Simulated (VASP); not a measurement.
# BaSn5 with PBEsol: from relaxation to properties

How well does PBEsol reproduce what experiment finds for BaSn5? The cell is relaxed first, and properties follow on it. The steps: full relaxation (PBEsol), second relaxation, single point with fields (PBEsol), bands along the symmetry lines (PBEsol), total and projected DOS (PBEsol), zone-centre phonons (PBEsol), bands along the symmetry lines (PBEsol + SOC) and total energy, forces and stress (PBEsol), changed input. The start is a computed cell from the Materials Project.

Program: VASP 6.6.1. Level of theory: PBEsol; plane waves and PAW (Ba_sv, Sn_d), in the first sound run; inputs show where later runs differ. Results are calculated unless marked as measured.

The experiments to compare with:

For BaSn5, hexagonal, AlB2-derived variant (ground flux-grown single crystals, protected from air, 300 K), “Physical properties of single crystalline BaSn5” (2012, arxiv:1201.5861) gives, by powder x-ray diffraction with Si internal standard: lattice constant a 5.368 ± 0.004 Å [room-temperature value; powder contains residual Sn flux]; lattice constant c 7.097 ± 0.004 Å [room-temperature value; powder contains residual Sn flux].

Report form: the programs' logs are mostly left out.

**1. The structure**

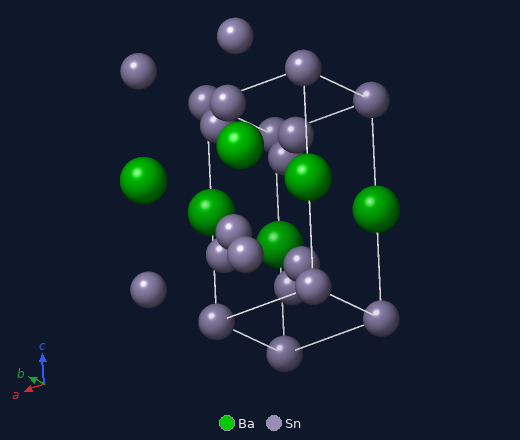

The cell as given, from a free direction (barium green, tin purple). 1×2×1 cells are drawn. Some periodic images of atoms are drawn too.

Coordinates:

```xyz
6
Lattice="5.3873 0.0000 0.0000 -2.6937 4.6656 0.0000 0.0000 0.0000 7.3131" Properties=species:S:1:pos:R:3 pbc="T T T"
Ba    0.0000    0.0000    3.6565
Sn    2.6937    1.5552    5.8212
Sn    0.0000    0.0000    0.0000
Sn    2.6937    1.5552    1.4919
Sn    0.0000    3.1104    1.4919
Sn    0.0000    3.1104    5.8212
```

**2. Full relaxation (PBEsol)**

Properties are meant for the cell that this level of theory prefers, so cell and atoms are relaxed first (ISIF = 3) until forces and stress are small; EDIFFG sets the threshold. PBEsol restores the gradient expansion of exchange and is tuned for the cells of solids.

INCAR reads:

```
SYSTEM = BaSn5
PREC = Accurate
ENCUT = 400
EDIFF = 1E-06
NELM = 100
ISMEAR = 1
SIGMA = 0.2
LREAL = .FALSE.
ALGO = Normal
GGA = PS
NBANDS = 49
LORBIT = 11
LWAVE = .FALSE.
LCHARG = .FALSE.
KPAR = 4
IBRION = 2
NSW = 60
ISIF = 3
EDIFFG = -0.01
```

POSCAR reads:

```
BaSn5
1.0
    5.3873463238      0.0000000000      0.0000000000
   -2.6936731619      4.6655787754      0.0000000000
    0.0000000000      0.0000000000      7.3130572600
Ba Sn
1 5
Direct
    0.0000000000      0.0000000000      0.5000000000
    0.6666666700      0.3333333300      0.7959949600
    0.0000000000      0.0000000000      0.0000000000
    0.6666666700      0.3333333300      0.2040050400
    0.3333333300      0.6666666700      0.2040050400
    0.3333333300      0.6666666700      0.7959949600
```

KPOINTS reads:

```
Automatic mesh
0
Gamma
6 6 4
0 0 0
```

PAW data sets: Ba_sv and Sn_d (PBE family, release 64).

Started as:

```bash
> mpirun -np 4 vasp_std
```

Elapsed: 87 s, on 4 MPI ranks of Intel Xeon 6975P-C (Granite Rapids), shared host; peak memory 1.2 GiB; 5.7 min of CPU time.

The k-mesh is coarse for a metal. Harder data sets than Ba_sv exist (the GW ones), and pressures, volumes and forces can shift noticeably with them. The PAW data sets were made with PBE, which is usual practice but a small mismatch for other functionals. The run keeps the 24 symmetry operations of its start, so it cannot find a distortion of lower symmetry.

Step by step:

| step | energy less that of the first step (eV) | largest force (eV/Å) | pressure (GPa) | volume (Å³) |
| --- | --- | --- | --- | --- |
| 1 | 0.0000 | 0.1030 | -1.64 | 183.81 |
| 2 | -0.0480 | 0.1580 | 0.44 | 175.60 |
| 3 | -0.0492 | 0.1166 | 0.13 | 176.69 |
| 4 | -0.0540 | 0.1122 | 0.00 | 176.82 |
| 5 | -0.0555 | 0.1082 | -0.11 | 176.94 |
| 6 | -0.0585 | 0.0445 | -0.08 | 176.44 |
| 7 | -0.0593 | 0.0034 | -0.05 | 176.04 |
| 8 | -0.0593 | 0.0059 | -0.05 | 176.02 |
| 9 | -0.0593 | 0.0015 | 0.03 | 175.69 |

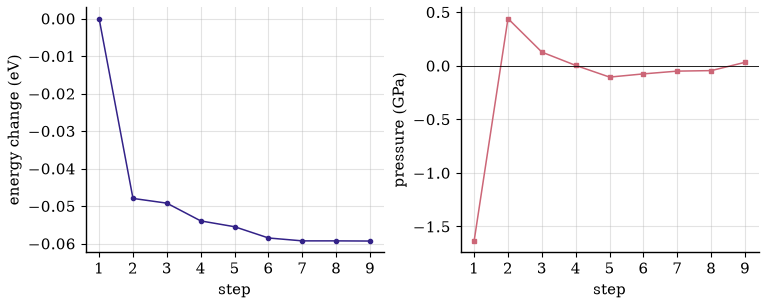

Energy and pressure along the relaxation.

| conventional cell, symmetrised | before | after | change |
| --- | --- | --- | --- |
| a (Å) | 5.387 | 5.361 | -0.5 % |
| b (Å) | 5.387 | 5.361 | -0.5 % |
| c (Å) | 7.313 | 7.060 | -3.5 % |
| volume (Å³/atom) | 30.64 | 29.28 | -4.4 % |

The atoms that moved most (Å, as changes of fractional coordinates times the final cell):

| atom | dx | dy | dz | length |
| --- | --- | --- | --- | --- |
| Sn2 | 0.000 | 0.000 | -0.023 | 0.023 |
| Sn4 | 0.000 | 0.000 | 0.023 | 0.023 |
| Sn5 | 0.000 | 0.000 | 0.023 | 0.023 |
| Sn6 | 0.000 | 0.000 | -0.023 | 0.023 |

Final coordinates:

```xyz
6
Lattice="5.3605 0.0000 0.0000 -2.6803 4.6424 0.0000 0.0000 0.0000 7.0600" Properties=species:S:1:pos:R:3 pbc="T T T"
Ba    0.0000    0.0000    3.5300
Sn    2.6803    1.5475    5.5965
Sn    0.0000    0.0000    0.0000
Sn    2.6803    1.5475    1.4634
Sn    0.0000    3.0949    1.4634
Sn    0.0000    3.0949    5.5965
```

Numbers from this step:

* electrons: 80
* bands: 49
* irreducible k-points: 21
* symmetry operations: 24
* free energy (TOTEN): -25.51 eV
* energy at zero smearing: -25.51 eV
* Fermi energy: 6.763 eV
* pressure: 0.03203 GPa
* metallic: yes
* SCF cycles over all ionic steps: 68

It ends with a largest force of 0.001 eV/Å and a pressure of 0.03 GPa.

**3. Second relaxation**

The basis stayed that of the start cell while the cell moved. A rerun from the cell reached resets it; the error of the finite cutoff stays.

INCAR is that of step 2.

POSCAR reads:

```
BaSn5
1.0
    5.3605426925      0.0000000000      0.0000000000
   -2.6802713462      4.6423661498      0.0000000000
    0.0000000000      0.0000000000      7.0599837951
Ba Sn
1 5
Direct
    0.0000000000      0.0000000000      0.5000000000
    0.6666666700      0.3333333300      0.7927131613
    0.0000000000      0.0000000000      0.0000000000
    0.6666666700      0.3333333300      0.2072868387
    0.3333333300      0.6666666700      0.2072868387
    0.3333333300      0.6666666700      0.7927131613
```

KPOINTS is that of step 2.

Started as:

```bash
> mpirun -np 4 vasp_std
```

The job ended after 15 s (4 MPI ranks; peak memory 1.1 GiB).

Little changed from the start: no atom moved by 0.005 Å and no cell edge by 0.1 %.

Numbers from this step:

```yaml
energy_at_zero_smearing: -25.50 eV
fermi_energy: 6.762 eV
pressure: -5.11e-4 GPa
scf_cycles_over_all_ionic_steps: 12
```

It ends with a largest force of 0.002 eV/Å and a pressure of 0.00 GPa. The volume moved by under 0.01 %: the run met its threshold at the first step.

**4. Single point with fields (PBEsol)**

The relaxed cell gets a fresh self-consistent run, on a basis set for its own volume, to fix the density and to check the remaining stress.

INCAR: that of step 3 with these lines changed.

```diff
@@ -13,7 +13,5 @@
 LWAVE = .FALSE.
-LCHARG = .FALSE.
-KPAR = 4
-IBRION = 2
-NSW = 60
-ISIF = 3
-EDIFFG = -0.01
+LCHARG = .TRUE.
+ISIF = 2
+LELF = .TRUE.
+LVHAR = .TRUE.
```

POSCAR is that of step 3.

KPOINTS is that of step 3.

Started as:

```bash
> mpirun -np 4 vasp_std
```

It took 15 s on 4 MPI ranks; peak memory 0.67 GiB; 51 s of CPU time.

Numbers from this step:

- SCF cycles: 12
- bands: 52
- pressure: -6.96e-4 GPa

Valence electrons inside each PAW sphere by angular momentum. Sphere charges, by row:

| atom | s (e) | p (e) | d (e) | tot (e) |
| --- | --- | --- | --- | --- |
| Ba1 | 2.001 | 5.563 | 0.38 | 7.944 |
| Sn2 | 1.231 | 1.043 | 9.974 | 12.25 |
| Sn3 | 1.295 | 0.927 | 9.968 | 12.19 |
| Sn4 | 1.231 | 1.043 | 9.974 | 12.25 |
| Sn5 | 1.231 | 1.043 | 9.974 | 12.25 |
| Sn6 | 1.231 | 1.043 | 9.974 | 12.25 |

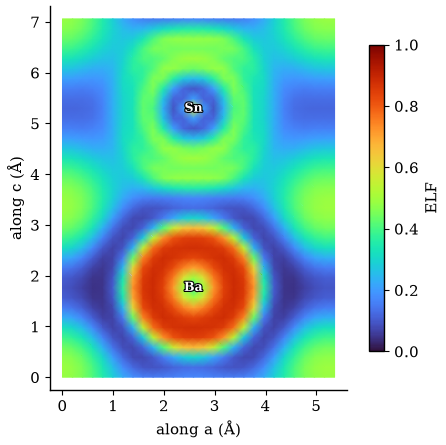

ELF in the ac plane at fractional y = 0.000, with atoms of Ba and Sn within 0.2 Å of it. It is the smooth field of the valence electrons, not physical close to the nuclei. The map starts off the cell's origin, so that atoms lie inside it.

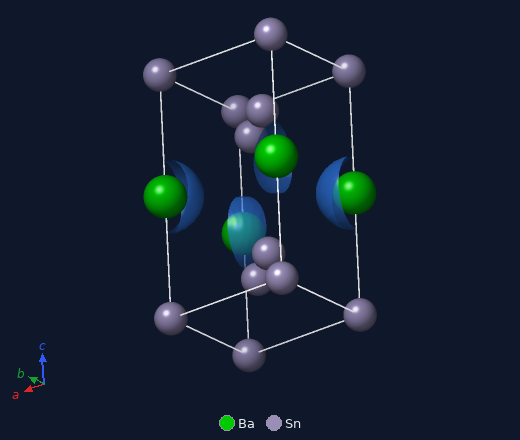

Surface of ELF = 0.81.

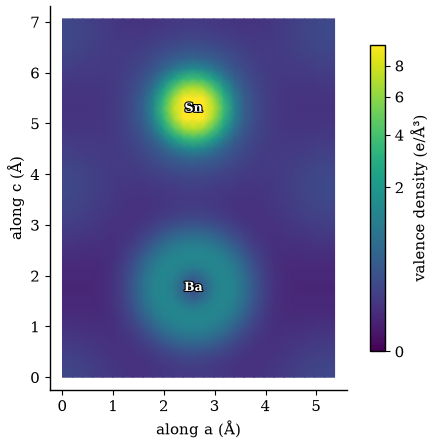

Valence density in the ac plane at fractional y = 0.000, with atoms of Ba and Sn within 0.2 Å of it. It is the smooth field of the valence electrons, not physical close to the nuclei. The map starts off the cell's origin, so that atoms lie inside it. The colour scale is stretched toward low values.

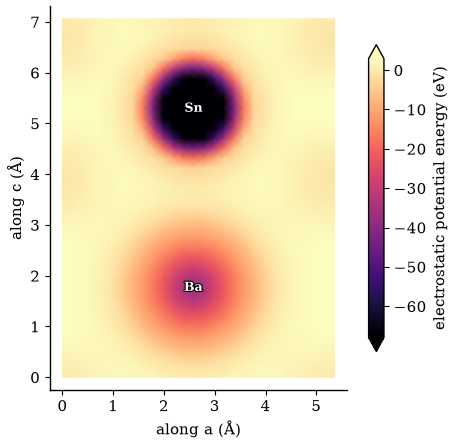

Electrostatic potential energy in the ac plane at fractional y = 0.000, with atoms of Ba and Sn within 0.2 Å of it. With pseudopotentials it is smooth inside the atoms' cores, unlike the true potential. The map starts off the cell's origin, so that atoms lie inside it.

In this run the pressure is 0.00 GPa, small enough to go on.

**5. Bands along the symmetry lines (PBEsol)**

The mesh alone shows little of the dispersion and can miss band extrema, so KPOINTS_OPT adds a path through the symmetry points after the self-consistent cycle.

INCAR reads:

```
SYSTEM = BaSn5
PREC = Accurate
ENCUT = 400
EDIFF = 1E-06
NELM = 100
ISMEAR = 1
SIGMA = 0.2
LREAL = .FALSE.
ALGO = Normal
GGA = PS
NBANDS = 59
LORBIT = 11
LWAVE = .FALSE.
LCHARG = .FALSE.
KPAR = 4
```

POSCAR is that of step 4.

KPOINTS is that of step 4.

KPOINTS_OPT reads:

```
Line mode
16
Line-mode
Reciprocal
  0.00000000   0.00000000   0.00000000 GAMMA
  0.50000000   0.00000000   0.00000000 M

  0.50000000   0.00000000   0.00000000 M
  0.33333333   0.33333333   0.00000000 K

  0.33333333   0.33333333   0.00000000 K
  0.00000000   0.00000000   0.00000000 GAMMA

  0.00000000   0.00000000   0.00000000 GAMMA
  0.00000000   0.00000000   0.50000000 A

  0.00000000   0.00000000   0.50000000 A
  0.50000000   0.00000000   0.50000000 L

  0.50000000   0.00000000   0.50000000 L
  0.33333333   0.33333333   0.50000000 H

  0.33333333   0.33333333   0.50000000 H
  0.00000000   0.00000000   0.50000000 A

  0.50000000   0.00000000   0.50000000 L
  0.50000000   0.00000000   0.00000000 M

  0.33333333   0.33333333   0.00000000 K
  0.33333333   0.33333333   0.50000000 H
```

Started as:

```bash
> mpirun -np 4 vasp_std
```

Run time: 1.8 min. Hardware: 4 MPI ranks; peak memory 1.4 GiB.

Spin-orbit coupling is off here; with elements this heavy it splits and shifts levels by tenths of an eV or more.

Numbers from this step:

| Item | Value |
| --- | --- |
| bands | 59 |
| pressure | 0.001951 GPa |

Electronic bands along the path, in eV, zero at the Fermi level; # counts the bands kept:

| point | #8 | #9 | #10 | #11 | #12 | #13 | #14 | #15 |
| --- | --- | --- | --- | --- | --- | --- | --- | --- |
| Γ | -2.71 | -1.68 | -1.68 | -0.73 | -0.73 | 0.13 | 0.51 | 0.51 |
| M | -2.20 | -2.05 | -1.00 | 0.51 | 1.93 | 2.02 | 2.13 | 2.92 |
| K | -2.49 | -1.72 | -0.39 | -0.39 | 1.70 | 1.70 | 2.28 | 2.66 |
| Γ | -2.71 | -1.68 | -1.68 | -0.73 | -0.73 | 0.13 | 0.51 | 0.51 |
| A | -1.98 | -1.98 | -1.61 | -1.59 | -1.59 | -1.47 | 1.03 | 1.93 |
| L | -1.76 | -1.75 | -0.28 | 0.96 | 1.17 | 1.49 | 1.71 | 2.13 |
| H | -1.14 | -1.14 | -0.56 | -0.56 | 0.63 | 0.63 | 0.66 | 2.44 |
| A | -1.98 | -1.98 | -1.61 | -1.59 | -1.59 | -1.47 | 1.03 | 1.93 |
| jump to L | -1.76 | -1.75 | -0.28 | 0.96 | 1.17 | 1.49 | 1.71 | 2.13 |
| M | -2.20 | -2.05 | -1.00 | 0.51 | 1.93 | 2.02 | 2.13 | 2.92 |
| jump to K | -2.49 | -1.72 | -0.39 | -0.39 | 1.70 | 1.70 | 2.28 | 2.66 |
| H | -1.14 | -1.14 | -0.56 | -0.56 | 0.63 | 0.63 | 0.66 | 2.44 |

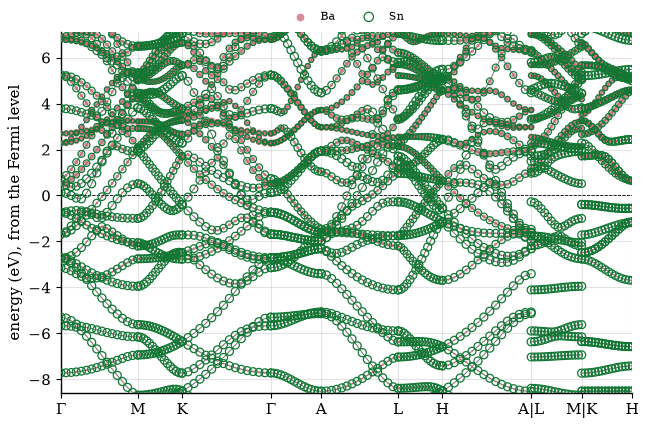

Electronic bands along the path; dots are coloured as in the legend, and their area grows with the weight.

There is no gap at this level.

**6. Total and projected DOS (PBEsol)**

Here the states are counted by energy and projected on the atoms. The mesh is finer than in the run before.

INCAR: that of step 5 with these lines changed.

```diff
@@ -5,3 +5,3 @@
 NELM = 100
-ISMEAR = 1
+ISMEAR = -5
 SIGMA = 0.2
@@ -15 +15,2 @@
 KPAR = 4
+NEDOS = 2001
```

POSCAR is that of step 5.

KPOINTS reads:

```
Automatic mesh
0
Gamma
9 9 6
0 0 0
```

Started as:

```bash
> mpirun -np 4 vasp_std
```

It took 34 s on 4 MPI ranks; peak memory 1.6 GiB; 2.2 min of CPU time.

On this mesh force components of up to 0.13 eV/Å appear, so the relaxed positions are not converged with the sampling. With tetrahedra the forces and stress of a metal are not exact derivatives of the energy.

Numbers from this step:

| Item | Value |
| --- | --- |
| irreducible k-points | 48 |
| free energy (TOTEN) | -25.54 eV |
| Fermi energy | 6.844 eV |
| pressure | -0.04661 GPa |
| DOS at the Fermi level | 2.336 states/eV/cell |

The density of states has structure finer than the step of the table below, so its rows give means over 1 eV, whole bins alone (the curve runs from -12.0 to 3.55 eV). Peaks (eV: height): total -1.7: 6.19, 2.1: 5.00, 2.4: 6.38, 3.2: 5.70; Sn p -2.7: 1.81, -1.7: 2.34, -0.8: 1.67, 2.4: 1.55; Sn s -8.3: 1.15, -7.8: 1.43, -7.2: 2.34, -6.3: 1.78; Ba d -1.7: 0.229, 3.0: 1.16; Sn d -7.2: 0.0482, -1.7: 0.137, -0.8: 0.123, 3.2: 0.325.

States under -12.0 eV and over 3.5 eV are left out. The density of states by energy, zero at the Fermi level; means over each step; values in states/eV/cell:

| energy (eV) | total | Sn p | Sn s | Ba d | Sn d | Ba p | Ba s |
| --- | --- | --- | --- | --- | --- | --- | --- |
| -11 | 0.149 | 0.00324 | 0.0781 | 6.5e-5 | 8.7e-5 | 0.00391 | 4.9e-4 |
| -10 | 1.09 | 0.0446 | 0.560 | 0.00101 | 0.00199 | 0.0357 | 0.00177 |
| -9 | 0.867 | 0.0557 | 0.442 | 0.00178 | 0.00351 | 0.0158 | 7.0e-4 |
| -8 | 1.92 | 0.117 | 1.01 | 0.00423 | 0.0161 | 0.0338 | 0.00521 |
| -7 | 2.43 | 0.142 | 1.34 | 0.0116 | 0.0288 | 0.0401 | 0.00214 |
| -6 | 2.50 | 0.149 | 1.46 | 0.0161 | 0.0283 | 0.0172 | 0.00189 |
| -5 | 0.687 | 0.0609 | 0.387 | 0.00579 | 0.00534 | 0.00324 | 3.1e-4 |
| -4 | 1.25 | 0.394 | 0.218 | 0.0119 | 0.0110 | 0.00552 | 0.00526 |
| -3 | 2.84 | 1.04 | 0.178 | 0.0347 | 0.0381 | 0.0324 | 0.0191 |
| -2 | 3.89 | 1.47 | 0.186 | 0.121 | 0.0743 | 0.0415 | 0.00804 |
| -1 | 3.01 | 1.11 | 0.205 | 0.113 | 0.0795 | 0.0201 | 0.00664 |
| 0 | 2.56 | 0.910 | 0.216 | 0.105 | 0.0835 | 0.0110 | 0.00889 |
| 1 | 3.25 | 1.04 | 0.244 | 0.203 | 0.139 | 0.0153 | 0.0230 |
| 2 | 4.60 | 1.23 | 0.311 | 0.576 | 0.203 | 0.0300 | 0.0332 |
| 3 | 5.16 | 1.19 | 0.171 | 1.02 | 0.269 | 0.0324 | 0.0329 |

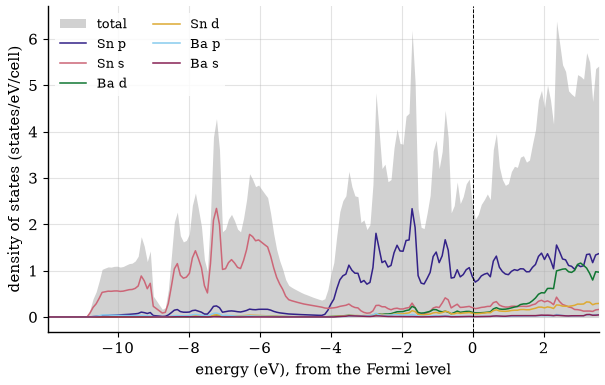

Density of states, plotted against energy.

Force by atom:

| atom | x (eV/Å) | y (eV/Å) | z (eV/Å) | size |
| --- | --- | --- | --- | --- |
| Ba1 | 0.000 | 0.000 | 0.000 | 0.000 |
| Sn2 | 0.000 | 0.000 | -0.131 | 0.131 |
| Sn3 | 0.000 | 0.000 | 0.000 | 0.000 |
| Sn4 | 0.000 | 0.000 | 0.131 | 0.131 |
| Sn5 | 0.000 | 0.000 | 0.131 | 0.131 |
| Sn6 | 0.000 | 0.000 | -0.131 | 0.131 |

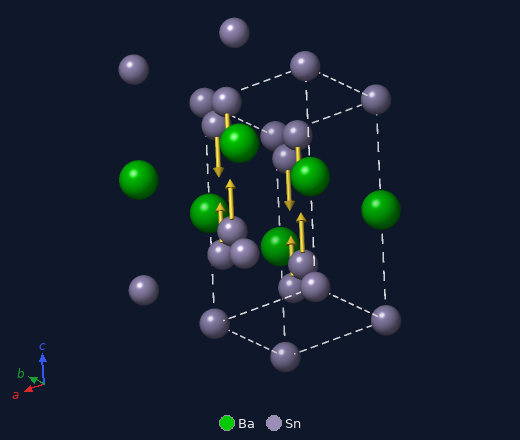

Force as arrows, the longest 0.131 eV/Å. 1×2×1 cells are drawn. Some periodic images of atoms are drawn too.

The finer mesh and the other smearing move the Fermi level by +0.08 eV from the 6×6×4 run, one measure of the sampling error in the zero of the bands above. Of the states within 0.3 eV of the Fermi level, the largest shares in the PAW spheres are Sn p 36 % and Sn s 8 %. The rest lies in smaller channels or between the spheres.

**7. Zone-centre phonons (PBEsol)**

Zone-centre modes test whether the atoms sit at a minimum within this cell. IBRION = 8 takes the force constants from linear response, which needs tightly converged orbitals.

INCAR reads:

```
SYSTEM = BaSn5
PREC = Accurate
ENCUT = 400
EDIFF = 1E-08
NELM = 100
ISMEAR = 1
SIGMA = 0.2
LREAL = .FALSE.
ALGO = Normal
GGA = PS
NBANDS = 49
LORBIT = 11
LWAVE = .FALSE.
LCHARG = .FALSE.
KPAR = 4
IBRION = 8
ISIF = 2
```

POSCAR is that of step 6.

KPOINTS reads:

```
Automatic mesh
0
Gamma
7 7 5
0 0 0
```

Started as:

```bash
> mpirun -np 4 vasp_std
```

The job ended after 7.9 min (4 MPI ranks; peak memory 5.2 GiB; 31 min of CPU time).

Energies printed during the response cycles are not total energies of the cell.

This step gave:

| Item | Value |
| --- | --- |
| bands | 49 |
| irreducible k-points | 24 |
| pressure of the cell | 0.03590 GPa |
| largest force of the cell | 0.2711 eV/Å |
| Fermi energy | 6.864 eV |

The modes at Γ (shares of kinetic energy by element, %):

| mode | frequency (cm⁻¹) | symmetry | Ba % | Sn % |
| --- | --- | --- | --- | --- |
| 1 | -0.6 | acoustic | 18 | 82 |
| 2 | -0.6 | acoustic | 18 | 82 |
| 3 | -0.2 | acoustic | 19 | 81 |
| 4 | 42.6 | Bg | 0 | 100 |
| 5 | 51.1 | E1g | 0 | 100 |
| 6 | 51.1 | E1g | 0 | 100 |
| 7 | 61.1 | E1u | 63 | 37 |
| 8 | 61.1 | E1u | 63 | 37 |
| 9 | 79.9 | A2u | 21 | 79 |
| 10 | 86.4 | E1u | 19 | 81 |
| 11 | 86.4 | E1u | 19 | 81 |
| 12 | 111.0 | E2u | 0 | 100 |
| 13 | 111.0 | E2u | 0 | 100 |
| 14 | 125.1 | Bu | 0 | 100 |
| 15 | 127.1 | A2u | 61 | 39 |
| 16 | 129.6 | E2g | 0 | 100 |
| 17 | 129.6 | E2g | 0 | 100 |
| 18 | 145.6 | A1g | 0 | 100 |

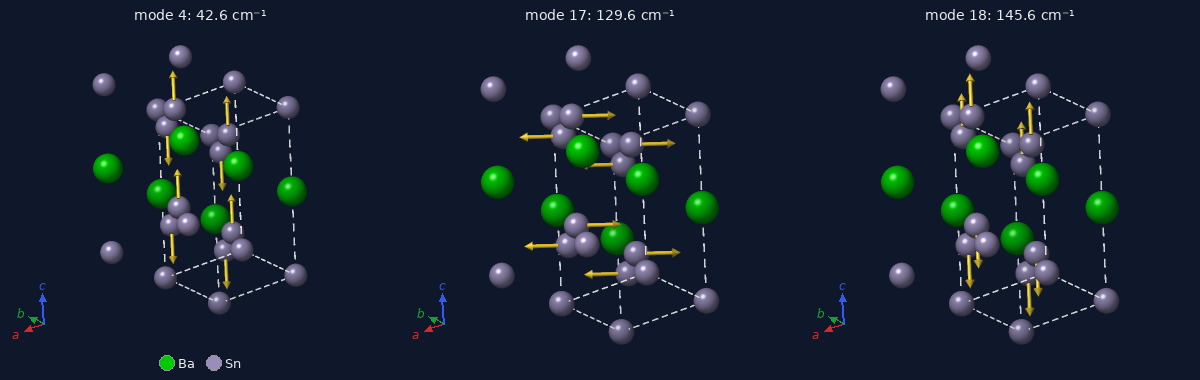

Displacement patterns of modes 4, 17 and 18 at Γ; arrows are exaggerated. 1×2×1 cells are drawn. Some periodic images of atoms are drawn too.

The three acoustic modes lie within 0.6 cm⁻¹ of zero, and all others are real. By the characters of their eigenvectors the optical modes sort into (cm⁻¹) Raman active: E1g 51, E2g 130, A1g 146; infrared active: E1u 61, A2u 80, E1u 86, A2u 127; silent: Bg 43, E2u 111, Bu 125. B labels carry no number here, since it depends on the setting of the axes. With a centre of inversion no mode is active in both.

(Part 1 of 2 ends here.)

[Lines on the potential files, build, host, timing and source positions are cut from VASP's logs without a mark.]

[Logs are printed without paths, hosts, clocks, repeated set-up lines and the standing remarks that a program may print on its own settings, such as how far it seeks lower states.]

[Hosts, paths, dates, database ids (printed as entryN), source tags and the programs' standing remarks are cut or masked in the printed files.]

[A measured line is paired with the nearest computed mode of its activity, which favours agreement.]

[In band tables of VASP the shares of atoms and orbitals are scaled to a sum of 1 inside the atoms' spheres.]
